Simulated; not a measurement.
**GaP (P6_3mc): spin-orbit coupling beyond the local functionals**

How far does spin-orbit coupling move the gap of GaP (P6_3mc)?

Main program and level: unnamed code; density functionals with and without spin-orbit coupling, plane waves, PAW.

### Step 1. The starting structure

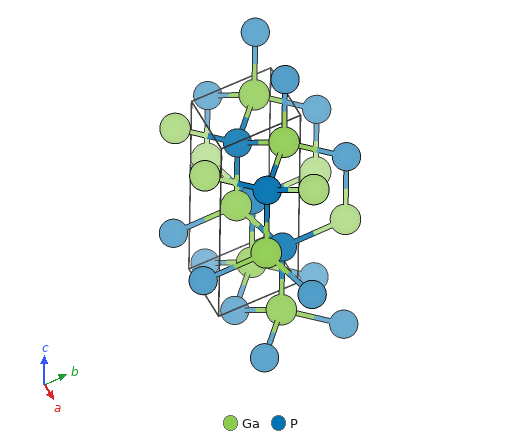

The starting structure, seen slightly off an axis (gallium green, phosphorus blue). 2×1×1 cells are drawn. Some periodic images of atoms are drawn too.

The cell and positions are those that the Materials Project relaxed with its own functionals (PBE, PBE+U or r2SCAN), kept fixed. This is not the form that GaP usually takes at ambient conditions.

### Step 2. HSE06, 6×6×2 mesh

This step: DFT, HSE06, plane waves, PAW; PAW set soft_1.

Contents of input.yaml:

```yaml
crystal:
  lattice:
    - [3.8417188846, 0.0, 0.0]
    - [-1.9208594423, 3.3270261483, 0.0]
    - [0.0, 0.0, 6.33293273]
  atoms:
    - { symbol: Ga, position: [0.66666667, 0.33333333, 0.50005449] }
    - { symbol: Ga, position: [0.33333333, 0.66666667, 5.449e-05] }
    - { symbol: P, position: [0.66666667, 0.33333333, 0.87394551] }
    - { symbol: P, position: [0.33333333, 0.66666667, 0.37394551] }
kpoints:
  mp_grid: { grid: [6, 6, 2] }
  band_path:
    path:
      - [0.0, 0.0, 0.0]
      - [0.5, 0.0, 0.0]
      - [0.33333333, 0.33333333, 0.0]
      - [0.0, 0.0, 0.5]
      - [0.5, 0.0, 0.5]
      - [0.33333333, 0.33333333, 0.5]
    npoints: 1
hamiltonian:
  xc: hse06
  pseudopotentials: { kind: paw, paw: { folder: soft_1 } }
scf:
  occupations: { method: fixed }
  n_extra_bands: 5
output:
  eigenvalues: true
```

Run with:

```bash
dft run input.yaml --threads 3 --pin off --max-ram 92160MiB --backend cuda --events-out ev --progress --plain --runs-dir out --devices 1 --max-vram 13GiB
```

Numbers of over 12 decimals in the logs are rounded to 6 here.

Log:

```text
scf.n_extra_bands = 5 over 18 filled bands (N_el = 36.0): the run solves 23 bands
GPUs: using 1 of 1 available (devices: 1).
Engine: dft, x86_64-unknown-linux-gnu
Pseudopotentials: kind: paw
Pseudopotential: Ga, paw, valence charge 13, recommended cutoff 420 eV (normal), soft_1/Ga.paw
Pseudopotential: P, paw, valence charge 5, recommended cutoff 420 eV (normal), soft_1/P.paw
Functional definition: HSE06
  parameter a = 0.25
  parameter omega = 0.11/bohr
  exchange = pbe_x - a*pbe_x_sr(omega) + a*exact_x_sr(omega)
  correlation = pbe_c
davidson cushion auto → on  (no smearing: the cushion is to keep the highest requested band from converging to the state above it; pin scf.eigensolver.cushion to override)
device memory: the entry about to start is reckoned to put 0.7 GiB on a device that reports 47.3 GiB free (of which the cap on the GPU budget leaves the run 13.0 GiB)
GPU FFT provider: cuFFT
GPU libraries: cuBLAS 13.8.2, cuFFT 12.4.0, cuSOLVER 12.3.4
Crystal: 4 atoms, lattice volume = 80.944 Å³
Basis set: ecut = 420 eV, 1581 PW (Γ)
Bands: 23, of which v1, the nominal top of the filled ones, is band 18 counted from 1 (17 counted from 0)
Symmetry: 12 space group operations
Space group: P63mc (ITA 186), of the structure as read, at distance tolerance 4.3e-5 Å
k-points: 14 of 72
Non-local potential: Ga, projectors of the file, l = 0: 2, l = 1: 2, l = 2: 3, l = 3: 1
Non-local potential: P, projectors of the file, l = 0: 2, l = 1: 2, l = 2: 1
PAW form: soft (Blöchl's): semilocal exchange-correlation on the pseudo side does not see the compensation charge
PAW frozen core: Ga, regenerated for the run's functional, and the local potential with it (the file was generated under x = pbe(κ = 0.804, μ = 0.219515), c = pbe(β = 0.066725))
PAW frozen core: P, regenerated for the run's functional, and the local potential with it (the file was generated under x = pbe(κ = 0.804, μ = 0.219515), c = pbe(β = 0.066725))
PAW one-centre angular grid: Ga, 590 points (default); XC on 64 Gauss nodes
PAW one-centre angular grid: P, 110 points (default); XC on 64 Gauss nodes
Initial density: superposition of atomic densities (chi_scale 0.1, normalization cell, long waves kept (reshape's long-wave potential 0.00 eV rms))
Initial wavefunctions: pseudopotential atomic-orbital guess
GPU buffer pool allocated for 32805 grid points (all kernels)
GPU transforms: local potential and band sums: pruned to the plane-wave sphere, on 25×25×45
Functional: x = pbe(κ = 0.804, μ = 0.219515), c = pbe(β = 0.066725), warm-up for x = pbe(κ = 0.804, μ = 0.219515) + 0.25 (exact − pbe) at short range (hse, ω = 0.207870 Å⁻¹), c = pbe(β = 0.066725); HSE06 as pw.x's `hse` composes it (authors' and Libxc's form: `xc: wpbeh`)
[...]
Frozen-core exchange: fock
SCF iter   1: F=—  HF=-9081.196133 eV  |F-HF|=—  |Δ(HF+E_count)|=         —  Δρ=5.66e-5  dr2=3.79e-6  ethr=9.27e-7  ⟨swp⟩=3.1  Hψ=798  notcnv=0
preconditioner: auto → none  [insulator: Δε(μ)=2.172 eV  Ē_g=16.860 eV  n_scr=22 (ndim 8)  ℏωp=24.8 eV  f_vac=0.022]
iter 2 solved again at ethr=3.00e-10 eV; its pass at ethr=1.01e-8 eV (dr2=1.08e-7 eV) is discarded
SCF iter   2: F=—  HF=-9081.196132 eV  |F-HF|=—  |Δ(HF+E_count)|=   5.09e-7  Δρ=1.30e-5  dr2=4.21e-7  ethr=3.00e-10  ⟨swp⟩=3.2  Hψ=1865  notcnv=0
SCF iter   3: F=—  HF=-9081.196134 eV  |F-HF|=—  |Δ(HF+E_count)|=   2.29e-6  Δρ=1.01e-5  dr2=1.39e-7  ethr=3.00e-10  ⟨swp⟩=5.2  Hψ=1262  notcnv=0  defer=1
SCF iter   4: F=-9081.196134 eV  HF=-9081.196134 eV  |F-HF|=1.20e-8  |Δ(HF+E_count)|=   4.81e-8  Δρ=3.18e-6  dr2=1.93e-8  ethr=3.00e-10  ⟨swp⟩=3.0  Hψ=886  notcnv=0
SCF 3 converged in 4 iterations: F = -9081.196134 eV  dr2 = 1.93e-8
hybrid outer 2: dexx = +2.215e-6 eV, tail = 9.81e-8 eV, Δε = 2.37e-3 eV (about 1.04e-4 eV left of the loop's levels)
device memory: the entry about to start is reckoned to put 0.4 GiB on a device that reports 51.6 GiB free (of which the cap on the GPU budget leaves the run 13.0 GiB)
NSCF: frozen V_eff on 6 k-points
hybrid SCF converged: 2 outer / 10 inner (+5 warm-up), last move |dexx| = 2.22e-6 eV, tail = 9.81e-8 eV
Stability not checked: this state was not tested for a lower state beside it, because the functional holds exact exchange (a hybrid, or Hartree-Fock), whose exchange loop this test does not read (fock_operator; see scf.lower_state_search)
Free energy (F): -9081.196134 eV
Frozen-core exchange: fock
Harris-Foulkes:  -9081.196134 eV  (|F-HF|=1.20e-8)
Internal energy: -9081.196134 eV  (E = F + TS)
E sigma→0 (E₀):  -9081.196134 eV
Fermi energy:    6.752550 eV
--- Per-component energies (eV) ---
  E_band       = -191.592211
  E_kinetic    = 359.860288
  E_local      = -3361.841640  (includes V_loc(G=0)·N_el)
  E_nonlocal   = -119.695781
  E_hartree    = 2043.522435
  E_xc         = -220.035216
  E_vxc        = -188.970661  (∫ρ·V_xc dr)
  E_exx        = -112.552919  (= α·E_x^exact, valence–valence)
  E_paw        = -5047.589711  (= ΣΔE_a)
  E_vpaw       = -742.878803  (= ΣTr[D̂ρ^β])
  E_aug_tail   = -0.000429  (compensation charges beyond the density's cutoff)
  E_ewald      = -2622.936358
  E_core_change = 0.073197  (= ΣΔE_core)
  E_smearing   = -0.000000  (= −TS)
  E_closure    = -0.000000  (closes the sum)
  Σ components = -9081.196134   (vs F -9081.196134, Δ=1.82e-12)
--- Band table (eV; the first three rows and the last of 14) ---
  k-point 0: bands = [... 14 lower, 5.3905, 6.5546, 6.7525, 6.7525, 8.9256, 9.5573, 11.2521, 11.2521, ... 1 higher]
  k-point 1: bands = [... 14 lower, 5.9856, 5.9856, 5.9856, 5.9856, 9.7604, 9.7604, 12.0619, 12.0619, ... 1 higher]
  k-point 2: bands = [... 14 lower, 4.7762, 4.8479, 6.1537, 6.3675, 9.7955, 10.5135, 11.6009, 11.9081, ... 1 higher]
  k-point 13: bands = [... 14 lower, 2.4383, 2.4383, 4.8535, 4.8535, 10.0383, 10.0383, 12.3802, 12.3802, ... 1 higher]
```

Run time: 14 s. Hardware: 1 × NVIDIA H100 80GB HBM3 (shared by 6 runs) with 3 threads of AMD EPYC 7R13 (Zen 3), shared host; peak memory 1.2 GiB; 18 s of CPU time.

Reading the cycles: dr2 is the Hartree energy of the density residual (eV), the measure of convergence; HF is the Harris–Foulkes estimate of the energy, which meets the free energy F at convergence.

Numbers from this step:

* gap: 2.173 eV
* valence top at: Γ
* conduction bottom at: Γ
* least direct gap: 2.173 eV
* exact-exchange fraction: 0.25

The gap is direct, at Γ.

### Step 3. HSE06+SOC, 6×6×2 mesh

The many-body steps leave out spin-orbit coupling, so its effect is taken from a two-component run, with twice the bands.

This step: DFT, HSE06 with spin-orbit coupling, plane waves, PAW; PAW set soft_1.

input.yaml, as its differences from that of step 2:

```diff
@@ -23,7 +23,14 @@
   xc: hse06
-  pseudopotentials: { kind: paw, paw: { folder: soft_1 } }
+  pseudopotentials: { kind: paw_fr, paw: { folder: soft_1 } }
 scf:
   occupations: { method: fixed }
-  n_extra_bands: 5
+  n_extra_bands: 10
+magnetization:
+  noncollinear: true
+  spin_orbit: true
 output:
   eigenvalues: true
+  write_density: true
+  write_potential: true
+  elf: true
+  volumetric_format: npy
```

Log:

```text
[...]
GPUs: using 1 of 1 available (devices: 1).
[...]
non-collinear run that drives no moment, with spin-orbit: no starting moment large enough to seed its density (crystal.atoms[].spin), no starting occupations that ask for one, no magnetisation constraint and no magnetic field, so the semilocal B_xc is pinned to zero
[...]
GPU FFT provider: cuFFT
GPU libraries: cuBLAS 13.8.2, cuFFT 12.4.0, cuSOLVER 12.3.4
Crystal: 4 atoms, lattice volume = 80.944 Å³
Basis set: ecut = 420 eV, 1581 PW (Γ)
Bands: 46, of which v1, the nominal top of the filled ones, is band 36 counted from 1 (35 counted from 0)
Symmetry: 12 space group operations + 12 with time reversal
[...]
k-points: 14 of 72
Projection manifold: j_resolved (fully-relativistic pseudo-atomic orbitals)
[...]
GPU buffer pool allocated for 32805 grid points (all kernels)
[...]
SCF iter   1: F=—  HF=-9079.471326 eV  |F-HF|=—  |Δ(HF+E_count)|=         —  Δρ=4.56e-2  dr2=1.36e0  dr2_m=0.00e0 (ungated)  ethr=1.00e-1  |M|=0.00e0 ∫|m|=0.00e0 μB  |m|>n=0.0e0 m-floor=0.0e0 τ_xc=0.0e0  β_m=0.30  ⟨swp⟩=4.1  Hψ=2607  notcnv=0
[...]
SCF iter   5: F=-9079.235075 eV  HF=-9079.235050 eV  |F-HF|=2.50e-5  |Δ(HF+E_count)|=   7.01e-5  Δρ=5.31e-4  dr2=9.03e-5  dr2_m=0.00e0 (ungated)  ethr=5.23e-6  |M|=0.00e0 ∫|m|=0.00e0 μB  |m|>n=0.0e0 m-floor=0.0e0 τ_xc=0.0e0  ⟨swp⟩=3.1  Hψ=1854  notcnv=0
SCF 1 stopped early in 5 iterations: F = -9079.235075 eV  dr2 = 9.03e-5
[...]
GPU FFT provider: cuFFT
GPU libraries: cuBLAS 13.8.2, cuFFT 12.4.0, cuSOLVER 12.3.4
Projection manifold: j_resolved (fully-relativistic pseudo-atomic orbitals)
[...]
GPU buffer pool allocated for 32805 grid points (all kernels)
[...]
Frozen-core exchange: fock
SCF iter   1: F=—  HF=-9079.926413 eV  |F-HF|=—  |Δ(HF+E_count)|=         —  Δρ=1.46e-2  dr2=6.88e-2  dr2_m=0.00e0 (ungated)  ethr=2.51e-6  |M|=0.00e0 ∫|m|=0.00e0 μB  |m|>n=0.0e0 m-floor=0.0e0 τ_xc=0.0e0  β_m=0.30  ⟨swp⟩=7.4  Hψ=3767  notcnv=0
[...]
SCF iter   7: F=-9079.911872 eV  HF=-9079.911872 eV  |F-HF|=5.61e-8  |Δ(HF+E_count)|=   9.68e-6  Δρ=1.16e-5  dr2=9.00e-7  dr2_m=0.00e0 (ungated)  ethr=8.10e-9  |M|=0.00e0 ∫|m|=0.00e0 μB  |m|>n=0.0e0 m-floor=0.0e0 τ_xc=0.0e0  ⟨swp⟩=4.0  Hψ=2388  notcnv=0
SCF 2 stopped early in 7 iterations: F = -9079.911872 eV  dr2 = 9.00e-7
hybrid outer 1: dexx = +1.702e-2 eV, tail = 6.86e-5 eV
GPU FFT provider: cuFFT
GPU libraries: cuBLAS 13.8.2, cuFFT 12.4.0, cuSOLVER 12.3.4
Projection manifold: j_resolved (fully-relativistic pseudo-atomic orbitals)
GPU buffer pool allocated for 32805 grid points (all kernels)
[...]
Frozen-core exchange: fock
SCF iter   1: F=—  HF=-9079.911458 eV  |F-HF|=—  |Δ(HF+E_count)|=         —  Δρ=4.80e-5  dr2=2.29e-6  dr2_m=0.00e0 (ungated)  ethr=9.53e-7  |M|=0.00e0 ∫|m|=0.00e0 μB  |m|>n=0.0e0 m-floor=0.0e0 τ_xc=0.0e0  β_m=0.30  ⟨swp⟩=3.1  Hψ=1579  notcnv=0
[...]
SCF iter   3: F=-9079.911460 eV  HF=-9079.911460 eV  |F-HF|=1.90e-8  |Δ(HF+E_count)|=   2.72e-7  Δρ=1.12e-5  dr2=6.57e-8  dr2_m=0.00e0 (ungated)  ethr=1.19e-9  |M|=0.00e0 ∫|m|=0.00e0 μB  |m|>n=0.0e0 m-floor=0.0e0 τ_xc=0.0e0  ⟨swp⟩=3.1  Hψ=1856  notcnv=0
SCF 3 converged in 3 iterations: F = -9079.911460 eV  dr2 = 6.57e-8
[...]
the search or the solves at the SCF's close seem to have found levels that the self-consistency loop had missed (the run counts 2). By its estimate they hold under 1e-12 electrons; where the run keeps them, the occupations were computed again with them
[...]
NSCF: frozen V_eff on 6 k-points
[...]
Magnetization: |M| = 0.0000 μB,  M = (+0.0000, +0.0000, +0.0000) μB
Absolute magnetization: 0.0000 μB (∫|m|)
  site 0: m = (+0.0000, +0.0000, +0.0000) μB, |m| = 0.0000 μB  (R = 0.97 Å)
  site 1: m = (+0.0000, +0.0000, +0.0000) μB, |m| = 0.0000 μB  (R = 0.97 Å)
  site 2: m = (+0.0000, +0.0000, +0.0000) μB, |m| = 0.0000 μB  (R = 0.97 Å)
  site 3: m = (+0.0000, +0.0000, +0.0000) μB, |m| = 0.0000 μB  (R = 0.97 Å)
Free energy (F): -9079.911459 eV
Frozen-core exchange: fock
[...]
Internal energy: -9079.911459 eV  (E = F + TS)
E sigma→0 (E₀):  -9079.911459 eV
Fermi energy:    6.783578 eV
[...]
--- Band table (eV; the first three rows and the last of 14) ---
  k-point 0: bands = [... 32 lower, 6.7327, 6.7327, 6.7836, 6.7836, 8.9254, 8.9254, 9.5570, 9.5570, ... 6 higher]
  k-point 1: bands = [... 32 lower, 6.0214, 6.0214, 6.0214, 6.0214, 9.7596, 9.7596, 9.7596, 9.7596, ... 6 higher]
  k-point 2: bands = [... 32 lower, 6.1361, 6.1624, 6.3715, 6.3725, 9.7938, 9.7950, 10.5058, 10.5204, ... 6 higher]
  k-point 13: bands = [... 32 lower, 4.8447, 4.8447, 4.8614, 4.8614, 10.0311, 10.0311, 10.0451, 10.0451, ... 6 higher]
```

Wall time 47 s (1 × NVIDIA H100 80GB HBM3 (shared by 6 runs) with 3 threads); peak memory 1.8 GiB.

Numbers from this step:

| Property | Result |
| --- | --- |
| gap | 2.142 eV |
| valence top at | Γ |
| conduction bottom at | Γ |
| least direct gap | 2.142 eV |
| exact-exchange fraction | 0.25 |

The gap stands −0.03 eV against HSE06.

### Step 4. Together

Times are wall times on 1 × NVIDIA H100 80GB HBM3 (shared by 6 runs) with 3 threads of AMD EPYC 7R13 (Zen 3), shared host, good to a factor of about two.

| level | gap (eV) | with coupling (eV) | change (eV) | time | with coupling |
| --- | --- | --- | --- | --- | --- |
| HSE06 | 2.17 | 2.14 | −0.03 | 14 s | 47 s |

### Step 5. What came out

| Quantity | Value |
| --- | --- |
| HSE06 | 2.17 eV |
| HSE06+SOC | 2.14 eV |

**Reading.** Spin-orbit coupling changes the gap by −0.03 eV and the least direct gap by −0.03 eV.

[Paths, hosts, dates, memory and timing lines, banners, echoed tables and standing remarks are left out of the program output.]

[Logs are printed without paths, hosts, clocks, repeated set-up lines and the standing remarks that a program may print on its own settings, such as how far it seeks lower states.]

[Runs of the session that timed out or met a known fault of the program may be left out.]

[Cells called generated may have been cut or substituted from an entry of the Crystallography Open Database or the Materials Project.]

[Hosts, paths, dates, database ids (printed as entryN), source tags and the programs' standing remarks are cut or masked in the printed files.]
